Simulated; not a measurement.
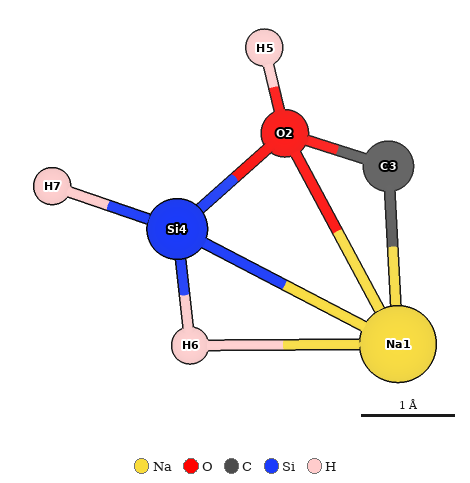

Figure 1. The input geometry (ball-and-stick view, seen at a tilt; atoms are numbered from 1 in the order of the input). Sticks mark near contacts.

Geometry relaxation, with input and output: CH3NaOSi

The run: geometry relaxation of CH3NaOSi. Method and program: RKS PBE-D4/def2-SVP.

Figures and captions count atoms from 1; the log counts them from 0 in places.

**Input file**
```yaml
crystal:
  periodic: [false, false, false]
  atoms:
    - {symbol: Na, position_ang: [-1.250983, -1.239969, 1.365608]}
    - {symbol: O, position_ang: [0.856985, -0.325919, -0.014074]}
    - {symbol: C, position_ang: [0.720122, -1.485012, 0.415042]}
    - {symbol: Si, position_ang: [-0.445979, 1.052717, 0.113190]}
    - {symbol: H, position_ang: [1.749489, -0.091224, -0.312829]}
    - {symbol: H, position_ang: [-1.591696, 0.169536, -0.420191]}
    - {symbol: H, position_ang: [-0.170589, 1.884987, -1.102349]}
basis:
  gaussian: {orbitals: def2-SVP}
hamiltonian: {xc: pbe, dispersion: d4}
relax: {f_tol: 0.03, max_steps: 250}
```

Launched with:
```bash
dft run in.yaml --threads 2 --pin off --events-out ev --progress --plain --max-ram 4352MiB
```

**Log**
```
Functional definition: PBE
  name "PBE"
  cite "Perdew, Burke & Ernzerhof, Phys. Rev. Lett. 77, 3865 (1996) doi:10.1103/PhysRevLett.77.3865"
  parent pbe
  parameter kappa = 0.804
  parameter beta = 0.06672455060314922
  exchange = pbe_x(kappa = kappa, mu = beta*pi^2/3)
  correlation = pbe_c(beta = beta)
846 factors; their error is unknown
mean field evaluation 1: about -15397.1291 eV, gradient 4.5e1 eV
mean field evaluation 2: about -15353.6298 eV, gradient 1.0e2 eV
mean field evaluation 4: about -15402.8823 eV, gradient 6.7e0 eV
mean field evaluation 8: about -15403.0764 eV, gradient 1.2e-1 eV
mean field evaluation 16: about -15402.9937 eV, gradient 9.6e-4 eV
mean field -15402.99367999 eV, -566.0495772157 hartree, gradient 6.7e-5 eV, S^2 0.000000; 1 other end points of the search recorded, 0 dependent functions left out
the calculation of the forces begins
reference -15402.99372163 eV, -566.0495787459 hartree; 21, 21 occupied and 55, 55 virtual orbitals, 846 factors
relax step   1: F+E_penalty+E_count = -15403.13946968 eV  Δ(F+E_penalty+E_count) = +0.000e0 eV  max|allowed force component| = 5.016e0 eV/Å  Δτ_max = 0.0000 Å  (46 SCF iters, accepted)
these checks for a lower state are left out or cut short: starts, cluster_reference, orbital_swaps, neighbouring_geometries, increment
846 factors; their error is unknown
mean field evaluation 32: about -15403.7123 eV, gradient 2.2e-5 eV
mean field -15403.71234707 eV, -566.0759877434 hartree, gradient 2.2e-5 eV, S^2 0.000000; 0 other end points of the search recorded, 0 dependent functions left out
[... from here on the field's lines of each further geometry are left out, up to the last ...]
relax step   2: F+E_penalty+E_count = -15403.86376560 eV  Δ(F+E_penalty+E_count) = -7.243e-1 eV  max|allowed force component| = 1.417e0 eV/Å  Δτ_max = 0.1906 Å  (34 SCF iters, accepted)
relax step   3: F+E_penalty+E_count = -15403.97142573 eV  Δ(F+E_penalty+E_count) = -1.077e-1 eV  max|allowed force component| = 8.099e-1 eV/Å  Δτ_max = 0.1942 Å  (35 SCF iters, accepted)
relax step   4: F+E_penalty+E_count = -15403.99979078 eV  Δ(F+E_penalty+E_count) = -2.837e-2 eV  max|allowed force component| = 1.041e0 eV/Å  Δτ_max = 0.1224 Å  (31 SCF iters, accepted)
relax step   5: F+E_penalty+E_count = -15404.05760818 eV  Δ(F+E_penalty+E_count) = -5.782e-2 eV  max|allowed force component| = 3.044e-1 eV/Å  Δτ_max = 0.1999 Å  (31 SCF iters, accepted)
relax step   6: F+E_penalty+E_count = -15404.09085408 eV  Δ(F+E_penalty+E_count) = -3.325e-2 eV  max|allowed force component| = 2.410e-1 eV/Å  Δτ_max = 0.1841 Å  (31 SCF iters, accepted)
relax step   7: F+E_penalty+E_count = -15404.10977866 eV  Δ(F+E_penalty+E_count) = -1.892e-2 eV  max|allowed force component| = 4.579e-1 eV/Å  Δτ_max = 0.1931 Å  (30 SCF iters, accepted)
relax step   8: F+E_penalty+E_count = -15404.11991542 eV  Δ(F+E_penalty+E_count) = -1.014e-2 eV  max|allowed force component| = 3.530e-1 eV/Å  Δτ_max = 0.0815 Å  (31 SCF iters, accepted)
relax step   9: F+E_penalty+E_count = -15404.12804416 eV  Δ(F+E_penalty+E_count) = -8.129e-3 eV  max|allowed force component| = 2.780e-1 eV/Å  Δτ_max = 0.1786 Å  (37 SCF iters, accepted)
relax step  10: F+E_penalty+E_count = -15404.13534791 eV  Δ(F+E_penalty+E_count) = -7.304e-3 eV  max|allowed force component| = 2.530e-1 eV/Å  Δτ_max = 0.1023 Å  (31 SCF iters, accepted)
relax step  11: F+E_penalty+E_count = -15404.13990684 eV  Δ(F+E_penalty+E_count) = -4.559e-3 eV  max|allowed force component| = 9.812e-2 eV/Å  Δτ_max = 0.0580 Å  (30 SCF iters, accepted)
relax step  12: F+E_penalty+E_count = -15404.14222162 eV  Δ(F+E_penalty+E_count) = -2.315e-3 eV  max|allowed force component| = 5.358e-2 eV/Å  Δτ_max = 0.0519 Å  (32 SCF iters, accepted)
relax step  13: F+E_penalty+E_count = -15404.14287815 eV  Δ(F+E_penalty+E_count) = -6.565e-4 eV  max|allowed force component| = 5.324e-2 eV/Å  Δτ_max = 0.0268 Å  (32 SCF iters, accepted)
relax step  14: F+E_penalty+E_count = -15404.14248700 eV  Δ(F+E_penalty+E_count) = +3.911e-4 eV  max|allowed force component| = 3.279e-2 eV/Å  Δτ_max = 0.0241 Å  (31 SCF iters, rejected (line search))
relax step  15: F+E_penalty+E_count = -15404.14312451 eV  Δ(F+E_penalty+E_count) = -2.464e-4 eV  max|allowed force component| = 3.301e-2 eV/Å  Δτ_max = 0.0120 Å  (32 SCF iters, accepted)
relax step  16: F+E_penalty+E_count = -15404.14347431 eV  Δ(F+E_penalty+E_count) = -3.498e-4 eV  max|allowed force component| = 9.226e-3 eV/Å  Δτ_max = 0.0421 Å  (32 SCF iters, accepted)
the calculation of the forces begins
reference -15403.99541217 eV, -566.0863901942 hartree; 21, 21 occupied and 55, 55 virtual orbitals, 846 factors
relax step  17: F+E_penalty+E_count = -15404.14356506 eV  Δ(F+E_penalty+E_count) = -9.075e-5 eV  max|allowed force component| = 1.624e-2 eV/Å  Δτ_max = 0.0309 Å  (31 SCF iters, accepted)
846 factors; their error is unknown
mean field evaluation 160: about -15391.4200 eV, gradient 3.6e1 eV
```

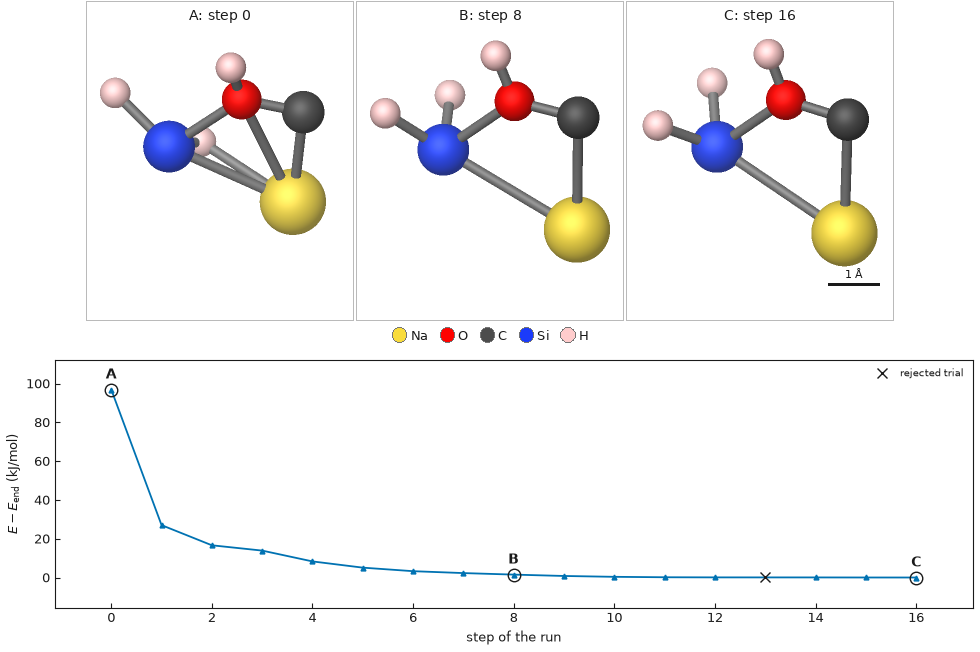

Figure 2. Frames of the relaxation (ball-and-stick view, seen at a tilt) above the curves, on which the letters mark them (the first geometry is step 0 here and step 1 in the log).

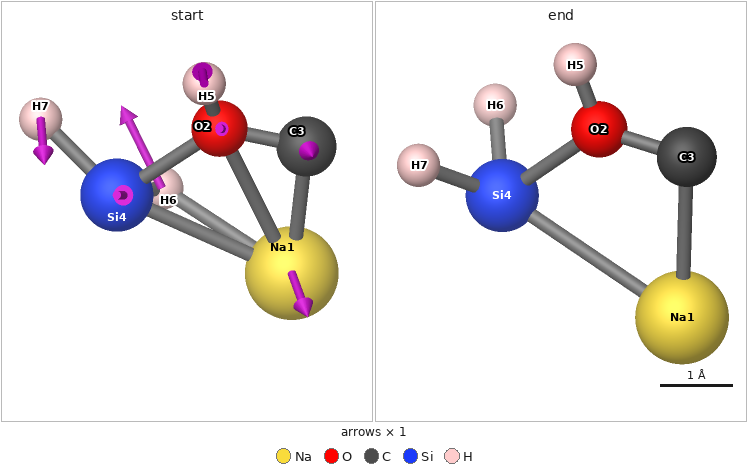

Figure 3. Before (left) and after (right) the relaxation, at one scale (ball-and-stick view, seen at a tilt). The pink arrows give the displacements, at true length. The energy falls by 96.9 kJ/mol in 16 geometry steps. The largest force component goes from 5 to 0.016 eV/Å. The line search rejected the trial step at point 13 (counted from 0) and went back. The largest move after the best rigid fit is that of H6, 1.28 Å. Largest moves by element: H 1.28 Å, Na 0.83 Å, Si 0.58 Å, C 0.42 Å, O 0.20 Å. Distances before and after: Na1–H6 2.300 → 4.155 Å, Na1–C3 2.202 → 2.526 Å, Na1–Si4 2.734 → 3.056 Å, Na1–O2 2.680 → 2.961 Å. Bonds break: Na1–H6 (2.30 → 4.15 Å). Among the angles that change: Na1–Si4–H6 57.3° → 126.1°, Na1–Si4–H7 153.1° → 132.8°, O2–Si4–H7 102.9° → 91.1°. (Atoms are counted from 1 in the order of the input.)

```
mean field -15403.99537235 eV, -566.0863887308 hartree, gradient 2.1e-5 eV, S^2 0.000000; 3 other end points of the search recorded, 0 dependent functions left out
the calculation of the forces begins
reference -15403.99541217 eV, -566.0863901942 hartree; 21, 21 occupied and 55, 55 virtual orbitals, 846 factors
Total energy: -15404.14360489 eV, -566.0918361760 hartree
Atom 0 at    -1.054339    -1.260448     2.176371 Å, force     0.000781    -0.002028    -0.003046 eV/Å
Atom 1 at     0.681781    -0.454743    -0.082343 Å, force    -0.013042    -0.001437    -0.004785 eV/Å
Atom 2 at     0.971815    -1.511487     0.688749 Å, force    -0.002574     0.004032     0.009844 eV/Å
Atom 3 at    -0.905902     0.822287    -0.054432 Å, force     0.005525     0.016240     0.002513 eV/Å
Atom 4 at     1.325025    -0.230571    -0.828762 Å, force     0.013604     0.001036    -0.012677 eV/Å
Atom 5 at    -1.174784     0.569552    -1.551897 Å, force     0.004726    -0.002758     0.004847 eV/Å
Atom 6 at     0.023753     2.030526    -0.303289 Å, force    -0.009020    -0.015085     0.003304 eV/Å
Dipole moment:    -0.334967    -0.077126     0.396895 e Å
```

**Trajectory as extended XYZ (Å, eV, eV/Å), 14 of the 17 frames kept, from step=1 to step=17**
```
7
Properties=species:S:1:pos:R:3:forces:R:3 step=1 energy=-15403.13947
Na   -1.2510   -1.2400    1.3656   -1.4807  -0.3557   0.9830
O     0.8570   -0.3259   -0.0141    0.0892   2.6441  -1.4610
C     0.7201   -1.4850    0.4150    0.4632  -5.0160   1.3804
Si   -0.4460    1.0527    0.1132   -1.2760   1.8155   1.4695
H     1.7495   -0.0912   -0.3128    1.7323   0.9519  -1.0176
H    -1.5917    0.1695   -0.4202    0.2253  -0.1124  -0.5688
H    -0.1706    1.8850   -1.1023    0.2468   0.0726  -0.7855
7
Properties=species:S:1:pos:R:3:forces:R:3 step=2 energy=-15403.86377
Na   -1.3626   -1.3394    1.4839   -0.5475  -0.1596   0.3417
O     0.8414   -0.3015   -0.0157    0.8333   0.5776  -0.4369
C     0.7548   -1.5053    0.4685    0.2829  -1.4171   0.4028
Si   -0.4724    1.1339    0.2247   -0.9179   0.4618  -0.0161
H     1.7127   -0.0528   -0.4656    0.0385   0.2203  -0.3016
H    -1.4668    0.1854   -0.5514    0.0623   0.2003   0.1394
H    -0.1398    1.8449   -1.0999    0.2482   0.1167  -0.1293
7
Properties=species:S:1:pos:R:3:forces:R:3 step=3 energy=-15403.97143
Na   -1.4658   -1.4762    1.5357    0.0663   0.0509   0.0791
O     0.8873   -0.2741    0.0482    0.7937  -0.4646  -0.8099
C     0.8560   -1.4994    0.5729   -0.0772   0.3962  -0.1377
Si   -0.5291    1.1687    0.2211   -0.2299   0.1148  -0.1465
H     1.6555   -0.0558   -0.6511   -0.7423  -0.0247   0.8045
H    -1.5119    0.2377   -0.5858    0.1739   0.0733   0.0287
H    -0.0246    1.8641   -1.0966    0.0156  -0.1459   0.1817
7
Properties=species:S:1:pos:R:3:forces:R:3 step=5 energy=-15404.05761
Na   -1.3516   -1.4744    1.7428   -0.0174   0.0369   0.0611
O     0.8167   -0.3267   -0.0156    0.1388   0.3044  -0.0817
C     0.8303   -1.5228    0.5417    0.1008  -0.1113  -0.0697
Si   -0.6169    1.1168    0.1690   -0.1277  -0.1192  -0.0132
H     1.5979   -0.0150   -0.6096   -0.1613  -0.1976   0.1252
H    -1.4813    0.2703   -0.8096    0.0552   0.0944  -0.0280
H     0.0722    1.9169   -0.9744    0.0116  -0.0077   0.0063
7
Properties=species:S:1:pos:R:3:forces:R:3 step=6 energy=-15404.09085
Na   -1.2946   -1.3928    1.8563    0.0005  -0.0240   0.0637
O     0.8033   -0.3369   -0.0135   -0.0092   0.2410  -0.0251
C     0.8269   -1.5510    0.5075    0.0592  -0.1402   0.0320
Si   -0.6950    1.0462    0.1539    0.0817  -0.1022  -0.1905
H     1.5510   -0.0333   -0.6424   -0.0570  -0.0828   0.0508
H    -1.4101    0.2674   -0.9794   -0.0192   0.1189  -0.0034
H     0.0859    1.9655   -0.8380   -0.0560  -0.0107   0.0726
7
Properties=species:S:1:pos:R:3:forces:R:3 step=7 energy=-15404.10978
Na   -1.2367   -1.3732    1.9734    0.0403  -0.0129   0.0057
O     0.7945   -0.3647   -0.0191   -0.2276   0.2691  -0.0316
C     0.8461   -1.5698    0.5265    0.0623  -0.1843   0.0789
Si   -0.7422    0.9776    0.1165    0.0457   0.0368  -0.4579
H     1.5244   -0.0638   -0.6604    0.0522  -0.0581  -0.0291
H    -1.3989    0.3444   -1.1561    0.1326   0.1011   0.2387
H     0.0801    2.0147   -0.7364   -0.1055  -0.1518   0.1954
7
Properties=species:S:1:pos:R:3:forces:R:3 step=8 energy=-15404.11991
Na   -1.2096   -1.3476    2.0232    0.0514  -0.0147  -0.0264
O     0.7720   -0.3794   -0.0422   -0.0609   0.1599   0.0233
C     0.8585   -1.5710    0.5398    0.0270  -0.0535   0.0318
Si   -0.7781    0.9490    0.0856    0.1465   0.0306  -0.3530
H     1.5123   -0.0770   -0.6774   -0.1056  -0.0685   0.0360
H    -1.3739    0.3582   -1.2274    0.0917   0.1212   0.1643
H     0.0861    2.0329   -0.6572   -0.1501  -0.1750   0.1240
7
Properties=species:S:1:pos:R:3:forces:R:3 step=10 energy=-15404.13535
Na   -1.0859   -1.3194    2.1063   -0.0972   0.0095   0.0842
O     0.7048   -0.4071   -0.0572   -0.2530  -0.0760   0.2364
C     0.8994   -1.5332    0.6425    0.1819   0.0165  -0.1524
Si   -0.8595    0.8853    0.0027    0.0690  -0.0355  -0.0389
H     1.3730   -0.1537   -0.7680    0.1550  -0.0090  -0.0935
H    -1.2445    0.4692   -1.4300   -0.0313   0.0385  -0.0176
H     0.0801    2.0242   -0.4519   -0.0244   0.0560  -0.0181
7
Properties=species:S:1:pos:R:3:forces:R:3 step=11 energy=-15404.13991
Na   -1.0844   -1.3131    2.1391   -0.0263   0.0114  -0.0013
O     0.6986   -0.4318   -0.0611    0.0602  -0.0088   0.0092
C     0.9251   -1.5478    0.6477    0.0173   0.0874  -0.0791
Si   -0.8618    0.8648   -0.0122   -0.0074   0.0981  -0.0650
H     1.3817   -0.1599   -0.7596   -0.0243  -0.0695   0.0218
H    -1.2527    0.5147   -1.4650    0.0155  -0.0313   0.0497
H     0.0608    2.0383   -0.4445   -0.0351  -0.0872   0.0646
7
Properties=species:S:1:pos:R:3:forces:R:3 step=12 energy=-15404.14222
Na   -1.0897   -1.2934    2.1453    0.0032   0.0109  -0.0100
O     0.7040   -0.4310   -0.0699   -0.0059   0.0060  -0.0237
C     0.9367   -1.5306    0.6574    0.0374  -0.0153  -0.0113
Si   -0.8684    0.8526   -0.0224   -0.0536   0.0064   0.0280
H     1.3744   -0.1873   -0.7906   -0.0279  -0.0163   0.0339
H    -1.2379    0.5172   -1.4813    0.0296  -0.0004   0.0004
H     0.0482    2.0377   -0.3942    0.0172   0.0087  -0.0173
7
Properties=species:S:1:pos:R:3:forces:R:3 step=13 energy=-15404.14288
Na   -1.0832   -1.2876    2.1480    0.0044   0.0014   0.0032
O     0.6932   -0.4341   -0.0711    0.0532  -0.0327  -0.0157
C     0.9483   -1.5248    0.6646   -0.0037   0.0267  -0.0240
Si   -0.8789    0.8488   -0.0235   -0.0031   0.0088  -0.0350
H     1.3529   -0.1919   -0.8028   -0.0399  -0.0141   0.0498
H    -1.2146    0.5224   -1.4936   -0.0026   0.0088   0.0155
H     0.0497    2.0322   -0.3772   -0.0084   0.0012   0.0062
7
Properties=species:S:1:pos:R:3:forces:R:3 step=15 energy=-15404.14313
Na   -1.0783   -1.2838    2.1525    0.0020   0.0011   0.0017
O     0.6918   -0.4374   -0.0726    0.0330  -0.0165  -0.0140
C     0.9506   -1.5239    0.6673    0.0024   0.0117  -0.0124
Si   -0.8824    0.8450   -0.0285   -0.0087   0.0103  -0.0162
H     1.3499   -0.1967   -0.8049   -0.0240  -0.0119   0.0312
H    -1.2098    0.5295   -1.5020   -0.0018   0.0032   0.0052
H     0.0455    2.0325   -0.3676   -0.0029   0.0021   0.0046
7
Properties=species:S:1:pos:R:3:forces:R:3 step=16 energy=-15404.14347
Na   -1.0636   -1.2695    2.1669    0.0003  -0.0014  -0.0025
O     0.6843   -0.4494   -0.0799    0.0090   0.0082   0.0012
C     0.9631   -1.5170    0.6797   -0.0006  -0.0020   0.0047
Si   -0.8961    0.8318   -0.0445   -0.0072   0.0084   0.0054
H     1.3361   -0.2148   -0.8170    0.0006  -0.0076  -0.0059
H    -1.1903    0.5522   -1.5317    0.0021   0.0036  -0.0020
H     0.0338    2.0318   -0.3291   -0.0042  -0.0092  -0.0009
7
Properties=species:S:1:pos:R:3:forces:R:3 step=17 energy=-15404.14357
Na   -1.0543   -1.2604    2.1764    0.0008  -0.0020  -0.0030
O     0.6818   -0.4547   -0.0823   -0.0130  -0.0014  -0.0048
C     0.9718   -1.5115    0.6887   -0.0026   0.0040   0.0098
Si   -0.9059    0.8223   -0.0544    0.0055   0.0162   0.0025
H     1.3250   -0.2306   -0.8288    0.0136   0.0010  -0.0127
H    -1.1748    0.5696   -1.5519    0.0047  -0.0028   0.0048
H     0.0238    2.0305   -0.3033   -0.0090  -0.0151   0.0033
```

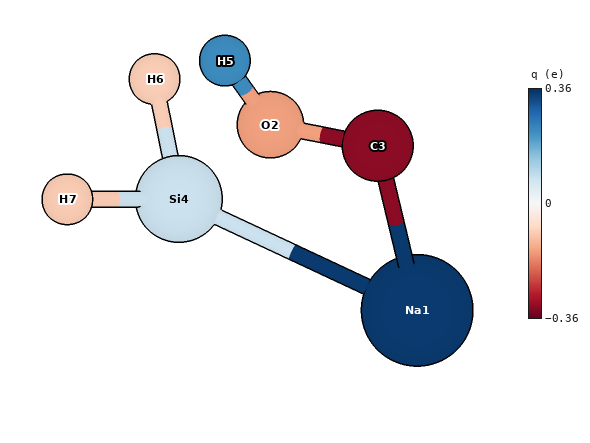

Figure 4. Mulliken charges, as the colour of each atom (ball-and-stick view, seen at a tilt; atoms are numbered from 1 in the order of the input). By element: Na +0.35, O −0.15, C −0.32, Si +0.08 and H −0.09 to +0.23 e.

**Key numbers**

```json
{"quantity": "outcome", "value": "converged"}
{"quantity": "total energy", "value": "−15404.1436 eV"}
{"quantity": "mean-field energy", "value": "−15403.9954 eV"}
{"quantity": "dispersion energy", "value": "−0.1482 eV"}
{"quantity": "SCF solution under orbital rotations", "value": "stable"}
{"quantity": "largest force (length of the vector) at the end", "value": "0.019 eV/Å"}
{"quantity": "dipole moment", "value": "2.52 D"}
{"quantity": "hardware", "value": "2 threads of Arm Neoverse V1, 23 GiB of memory available, shared host"}
{"quantity": "wall time", "value": "32 s (CPU time 60 s)"}
{"quantity": "peak memory", "value": "0.15 GiB"}
```
